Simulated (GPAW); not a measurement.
# How SnPd3 absorbs and reflects light

Aim: the dielectric function of SnPd3, and the optical constants that follow from it.

Main program and level: GPAW 26.7.0; DFT, revPBE, plane-wave PAW (GPAW data sets), scalar-relativistic, RPA, optical limit.

## Step 1: The starting structure

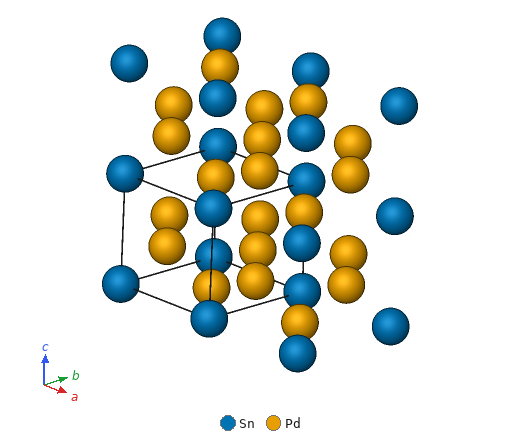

The starting structure, seen from a free direction (tin blue, palladium orange). 2×1×2 cells are drawn. Some periodic images of atoms are drawn too.

As a file:

```cif
data_structure
_symmetry_space_group_name_H-M 'P4/mmm'
_symmetry_Int_Tables_number 123
_cell_length_a 4.0700
_cell_length_b 4.0700
_cell_length_c 3.7200
_cell_angle_alpha 90.000
_cell_angle_beta 90.000
_cell_angle_gamma 90.000
_cell_volume 61.62
loop_
_atom_site_label
_atom_site_type_symbol
_atom_site_symmetry_multiplicity
_atom_site_Wyckoff_symbol
_atom_site_fract_x
_atom_site_fract_y
_atom_site_fract_z
_atom_site_occupancy
Sn1 Sn 1 a 0.00000 0.00000 0.00000 1
Pd1 Pd 1 c 0.50000 0.50000 0.00000 1
Pd2 Pd 2 e 0.50000 0.00000 0.50000 1
```

## Step 2: Bands for the response

At the fixed density, many empty bands are solved on the mesh of the response, since the spectrum sums over them.

This step: DFT, revPBE, plane-wave PAW (GPAW data sets), scalar-relativistic, bands at fixed density (GPAW 26.7.0).

The input, nscf.py:

```python
from ase.dft.bandgap import bandgap
from gpaw import GPAW, FermiDirac

calc = GPAW('gs.gpw').fixed_density(kpts={'size': (8, 8, 10), 'gamma': True}, nbands=61, convergence={'bands': 55},
                                    occupations=FermiDirac(0.05), txt='nscf.txt')
print('gap (eV)', bandgap(calc, output=None)[0])
print('direct gap (eV)', bandgap(calc, direct=True, output=None)[0])
calc.write('full.gpw', mode='all')
```

Command:

```
$ OMP_NUM_THREADS=1 python nscf.py
```

Numbers of over 12 decimals in the logs are rounded to 6 here.

The program printed:

```text
Diagonalizing LCAO Hamiltonian
Converting LCAO to pw mode
convergence criteria:
- Maximum integral of absolute [eigenst]ate change: 4e-08 eV^2 / valence electron
maximum number of iterations: 150

SCF iterations
|iter     |      energy | eigst |  dens |
|iter:   1||             | +2.64 |       |
|iter:   2||             | +1.43 |       |
|iter:   3||             | +0.27 |       |
|iter:   4||             | -0.56 |       |
|iter:   5||             | -1.09 |       |
|iter:   6||             | -1.54 |       |
|iter:   7||             | -1.95 |       |
|iter:   8||             | -2.38 |       |
|iter:   9||             | -2.79 |       |
|iter:  10||             | -3.21 |       |
|iter:  11||             | -3.63 |       |
|iter:  12||             | -4.04 |       |
|iter:  13||             | -4.44 |       |
|iter:  14||             | -4.86 |       |
|iter:  15||             | -5.18 |       |
|iter:  16||             | -5.41 |       |
[...]
|iter:  22||             | -6.44 |       |
|iter:  23||             | -6.59 |       |
|iter:  24||             | -6.74 |       |
|iter:  25||             | -6.88 |       |
|iter:  26||             | -7.01 |       |
|iter:  27||             | -7.14 |       |
|iter:  28||             | -7.26 |       |
|iter:  29||             | -7.36 |       |
|iter:  30||             | -7.46c|       |
SCF steps: 30
  __  _  _
 | _ |_)|_||  |
 |__||  | ||/\| - 26.7.0

Versions:
  Python: 3.12.14
  ASE:    3.29.0
  Numpy:  2.5.5
  Scipy:  1.18.1
  Libxc:  7.0.0

Input parameters:
  mode=PW(ecut=450.000000),
  convergence={'bands': 55},
  gpts=array([20, 20, 20]),
  kpts=MonkhorstPack(size=(8, 8, 10), gamma=True),
  maxiter=150,
  nbands=61,
  occupations=Occupations(name='fermi-dirac', width=0.05, fixmagmom=False),
  parallel={},
  xc=XC(name='revPBE')

--- standard output ---
gap (eV) 0.0
direct gap (eV) 0.0
```

Run time: 3.9 min. Hardware: 1 thread of Arm Neoverse V2, shared host; peak memory 0.3 GiB.

## Step 3: Dielectric function, RPA

Local fields let the induced charge screen the field inside the cell, which as a rule lowers ε, most along directions where the density is uneven.

This step: DFT, revPBE, plane-wave PAW (GPAW data sets), scalar-relativistic, RPA, optical limit (GPAW 26.7.0).

The input, df.py:

```python
from gpaw.response.df import DielectricFunction

df = DielectricFunction('full.gpw', frequencies={'type': 'nonlinear', 'domega0': 0.03, 'omega2': 8},
                        ecut=80,
                        eta=0.15,
                        nbands=55,
                        rate=0.03,
                        txt='df.txt')
for direction in ['x', 'z']:
    df.get_dielectric_function(xc='RPA', direction=direction, filename=f'df_{direction}.csv')
```

Command:

```
$ OMP_NUM_THREADS=1 python df.py
```

The program printed:

```text
Using integrator: PointIntegrator
NonLinearFrequencyDescriptor(from 0.000 to 77.986 eV, 517 points)
Nonperiodic BCs:  [False False False]
Using integrator: PointIntegrator
NonLinearFrequencyDescriptor(from 0.000 to 77.986 eV, 517 points)
Nonperiodic BCs:  [False False False]
Using integrator: PointIntegrator

Calculating chi0 body with:
    Ground state adapter containing:
    Number of spins: 1
    Number of kpoints: 640
    Number of irreducible kpoints: 90
    Number of completely occupied states: 29
    Number of partially occupied states: 33

    Linear response parametrization:
    q_c: [0.0, 0.0, 0.0]
    Number of frequency points: 517
    Planewave cutoff: 80.0
    Number of bands: 55
    Number of planewaves: 93
    Broadening (eta): 0.15

Integrating chi0 body.

Symmetries of q_c:
    Direct symmetries (Uq -> q): 16
    Indirect symmetries (TUq -> q): 0
In total 16 allowed symmetries.

90 groups of equivalent kpoints. 85.9375% reduction.

Integral kind: spectral function

Calculating chi0 optical extensions with:
    Ground state adapter containing:
    Number of spins: 1
    Number of kpoints: 640
    Number of irreducible kpoints: 90
    Number of completely occupied states: 29
    Number of partially occupied states: 33

    Linear response parametrization:
    Number of frequency points: 517
    Planewave cutoff: 80.0
    Number of bands: 55
    Number of planewaves: 93
    Broadening (eta): 0.15
Integrating chi0 head and wings.

Symmetries of q_c:
    Direct symmetries (Uq -> q): 16
    Indirect symmetries (TUq -> q): 0
In total 16 allowed symmetries.

90 groups of equivalent kpoints. 85.9375% reduction.

Integral kind: spectral function wings

Calculating drude chi0 with:
    Number of frequency points:517
    Plasma frequency decay rate: 0.03 eV

    Ground state adapter containing:
    Number of spins: 1
    Number of kpoints: 640
    Number of irreducible kpoints: 90
    Number of completely occupied states: 29
    Number of partially occupied states: 33

Symmetries of q_c:
    Direct symmetries (Uq -> q): 16
    Indirect symmetries (TUq -> q): 0
In total 16 allowed symmetries.

90 groups of equivalent kpoints. 85.9375% reduction.

Integral kind: intraband
Plasma frequency:
[[1.75-0.j 0.  +0.j 0.  +0.j]
 [0.  +0.j 1.75-0.j 0.  +0.j]
 [0.  +0.j 0.  +0.j 1.75+0.j]]
```

Elapsed: 24 s, on 1 thread; peak memory 0.47 GiB.

The Im ε has structure finer than the step of the table below, so its rows give means over 2 eV, whole bins alone (the curve runs from 0.305 to 23.9 eV). Peaks (eV: height): E ∥ x 0.7: 49.3, 1.2: 47.6; E ∥ z 1.6: 55.2.

Sum at mesh points, not converged in k. Table of Im ε by photon energy; means over each step:

| photon energy (eV) | E ∥ x | E ∥ z |
| --- | --- | --- |
| 2 | 29.6 | 31.0 |
| 4 | 7.49 | 7.00 |
| 6 | 5.06 | 5.19 |
| 8 | 3.51 | 3.38 |
| 10 | 3.00 | 2.78 |
| 12 | 2.17 | 2.19 |
| 14 | 1.51 | 1.52 |
| 16 | 1.17 | 1.27 |
| 18 | 1.13 | 1.21 |
| 20 | 0.888 | 0.878 |
| 22 | 0.668 | 0.706 |

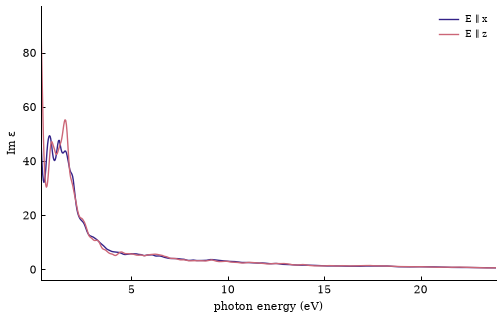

Im ε against photon energy.

Values under 1 per cm are given as 1; sum at mesh points, not converged in k. Table of absorption coefficient by photon energy:

| photon energy (eV) | E ∥ x (1/cm) | E ∥ z (1/cm) |
| --- | --- | --- |
| 1.99 | 9.5e5 | 9.4e5 |
| 3.98 | 9.1e5 | 8.7e5 |
| 6.02 | 1.1e6 | 1.0e6 |
| 8.03 | 1.1e6 | 1.1e6 |
| 10.03 | 1.4e6 | 1.4e6 |
| 12.02 | 1.5e6 | 1.3e6 |
| 14.04 | 1.4e6 | 1.5e6 |
| 16.03 | 1.3e6 | 1.3e6 |
| 18.05 | 1.4e6 | 1.5e6 |
| 20.06 | 1.4e6 | 1.4e6 |
| 22.02 | 1.2e6 | 1.4e6 |

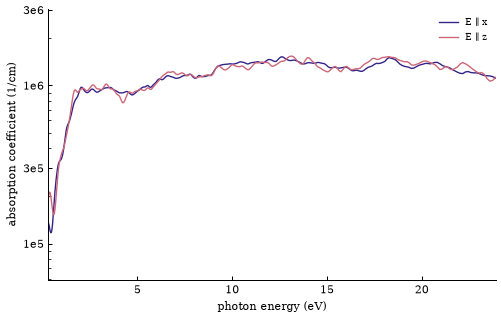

Absorption coefficient against photon energy.

The Im ε, E ∥ x has structure finer than the step of the table below, so its rows give means over 1 eV, whole bins alone (the curve runs from 0.305 to 23.9 eV). Peaks (eV: height): without local fields 0.7: 49.9, 1.2: 48.5; with local fields 0.7: 49.3, 1.2: 47.6.

Sum at mesh points, not converged in k. Table of Im ε, E ∥ x by photon energy; means over each step:

| photon energy (eV) | without local fields | with local fields |
| --- | --- | --- |
| 1 | 44.6 | 43.9 |
| 2 | 30.4 | 30.3 |
| 3 | 12.3 | 12.2 |
| 4 | 6.93 | 6.90 |
| 5 | 5.63 | 5.61 |
| 6 | 5.05 | 5.13 |
| 7 | 4.06 | 4.15 |
| 8 | 3.35 | 3.43 |
| 9 | 3.38 | 3.38 |
| 10 | 3.00 | 2.98 |
| 11 | 2.50 | 2.46 |
| 12 | 2.22 | 2.19 |
| 13 | 1.84 | 1.80 |
| 14 | 1.54 | 1.50 |
| 15 | 1.34 | 1.28 |
| 16 | 1.23 | 1.16 |
| 17 | 1.24 | 1.16 |
| 18 | 1.25 | 1.18 |
| 19 | 0.995 | 0.933 |
| 20 | 1.00 | 0.909 |
| 21 | 0.788 | 0.787 |
| 22 | 0.647 | 0.657 |
| 23 | 0.601 | 0.599 |

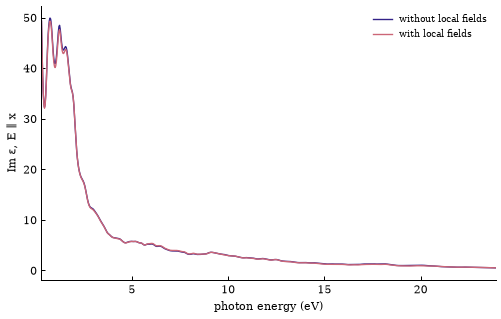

Im ε, E ∥ x, plotted against photon energy.

Sum at mesh points, not converged in k. The reflectivity at normal incidence by photon energy; read off at these points:

| photon energy (eV) | E ∥ x (%) | E ∥ z (%) |
| --- | --- | --- |
| 1.0 | 60.1 | 61.7 |
| 1.7 | 65.2 | 70.2 |
| 2.0 | 67.5 | 67.5 |
| 3.0 | 56.2 | 59.2 |
| 4.0 | 46.9 | 47.1 |
| 5.0 | 36.4 | 37.0 |
| 6.0 | 34.9 | 33.5 |
| 7.0 | 33.1 | 37.0 |
| 8.0 | 28.9 | 30.3 |
| 9.0 | 26.1 | 26.0 |
| 10.0 | 29.4 | 29.1 |
| 10.4 | 29.7 | 27.5 |
| 11.0 | 28.0 | 24.3 |
| 12.0 | 28.2 | 25.7 |
| 13.0 | 27.6 | 27.1 |
| 14.0 | 24.4 | 27.0 |
| 15.0 | 23.1 | 18.5 |
| 16.0 | 19.5 | 17.8 |
| 17.0 | 15.2 | 16.1 |
| 18.0 | 17.2 | 19.6 |
| 18.6 | 20.8 | 21.1 |
| 19.0 | 18.4 | 19.8 |
| 20.0 | 16.4 | 17.9 |
| 21.0 | 18.7 | 16.5 |
| 22.0 | 15.7 | 16.2 |
| 23.0 | 15.5 | 17.0 |

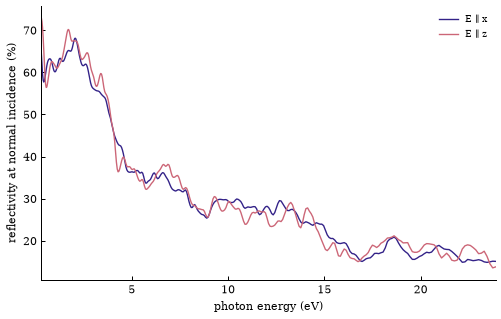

Reflectivity at normal incidence, plotted against photon energy.

Sum at mesh points, not converged in k. Loss function −Im 1/ε at q → 0 against energy loss; read off at these points:

| energy loss (eV) | E ∥ x | E ∥ z |
| --- | --- | --- |
| 1 | 0.0187 | 0.0175 |
| 2 | 0.0279 | 0.0295 |
| 3 | 0.0701 | 0.0671 |
| 4 | 0.129 | 0.142 |
| 5 | 0.171 | 0.173 |
| 6 | 0.185 | 0.183 |
| 7 | 0.241 | 0.221 |
| 8 | 0.301 | 0.305 |
| 9 | 0.289 | 0.306 |
| 10 | 0.326 | 0.333 |
| 11 | 0.383 | 0.400 |
| 12 | 0.426 | 0.480 |
| 13 | 0.520 | 0.455 |
| 14 | 0.623 | 0.556 |
| 15 | 0.773 | 0.810 |
| 16 | 0.842 | 0.771 |
| 17 | 0.850 | 0.740 |
| 18 | 0.837 | 0.797 |
| 19 | 1.10 | 1.01 |
| 20 | 1.08 | 1.07 |
| 21 | 1.29 | 1.35 |
| 22 | 1.54 | 1.28 |
| 23 | 1.64 | 1.73 |

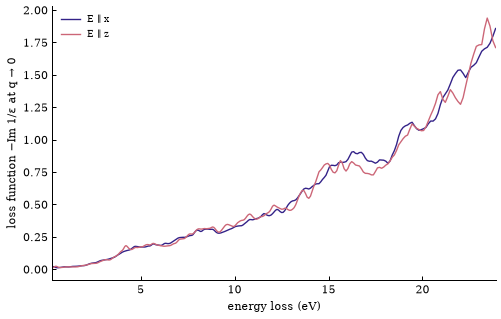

Loss function −Im 1/ε at q → 0 against energy loss.

Optical constants at common wavelengths, from n + ik = √ε:

| wavelength (nm) | n x | k x | R (%) x | 1/α x | n z | k z | R (%) z | 1/α z |
| --- | --- | --- | --- | --- | --- | --- | --- | --- |
| 1550 | 6.47 | 3.754 | 63.0 | 33 nm | 6.84 | 3.294 | 62.2 | 37 nm |
| 633 | 3.60 | 4.707 | 66.8 | 11 nm | 3.28 | 4.693 | 67.5 | 11 nm |
| 532 | 2.45 | 3.813 | 62.9 | 11 nm | 2.45 | 3.909 | 63.9 | 11 nm |
| 450 | 1.98 | 3.304 | 60.0 | 11 nm | 1.86 | 3.532 | 64.0 | 10 nm |
| 365 | 1.72 | 2.802 | 54.9 | 10 nm | 1.51 | 2.946 | 59.7 | 9.9 nm |
| 308 | 1.47 | 2.204 | 46.3 | 11 nm | 1.31 | 2.112 | 46.6 | 12 nm |
| 248 | 1.58 | 1.811 | 36.4 | 11 nm | 1.54 | 1.825 | 37.0 | 11 nm |

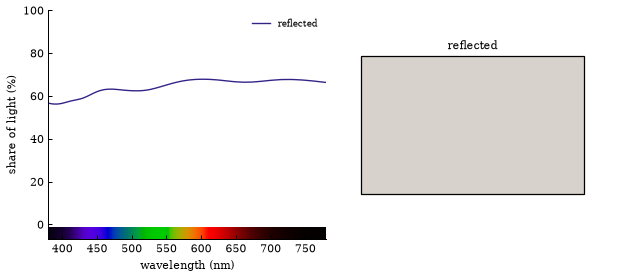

Light reflected across the visible range, with the colour that it makes of daylight (sRGB).

In reflection the computed colour is light grey: x = 0.321, y = 0.335, luminous reflectivity 65 %.

## Step 4: Results

**Reading.** At this level (revPBE, RPA) SnPd3 is a metal. The mesh is too coarse to trust the carriers' weight, the reflectivity or the colour to better than tens of per cent. In reflection the computed colour is light grey: x = 0.321, y = 0.335, luminous reflectivity 65 %. The carriers' damping of 0.03 eV is typed, not computed; it shapes the response at the lowest energies. Spin-orbit coupling is left out although heavy atoms are present. The curves end at 24 eV, about where the summed bands run out. In this version of GPAW the matrix elements of the optical limit are incomplete, which can lower ε − 1 by up to a tenth where first-row anions or d states rule, and shift it by more in d metals. GPAW's carrier term has the form −ωp²/(ω + i·rate)², which damps like twice the rate and fails at low energy, so the curves leave the lowest energies out. The sum runs over mesh points 0.19 Å⁻¹ apart with no interpolation, so peaks are partly noise of the mesh, and the Drude plasma energy, a sum over the Fermi surface, isn't converged.

[Machine, clock and banner lines and Python warnings are left out of the logs.]

[Logs are printed without paths, hosts, clocks, repeated set-up lines and the standing remarks that a program may print on its own settings, such as how far it seeks lower states.]

[Hosts, paths, dates, database ids (printed as entryN), source tags and the programs' standing remarks are cut or masked in the printed files.]
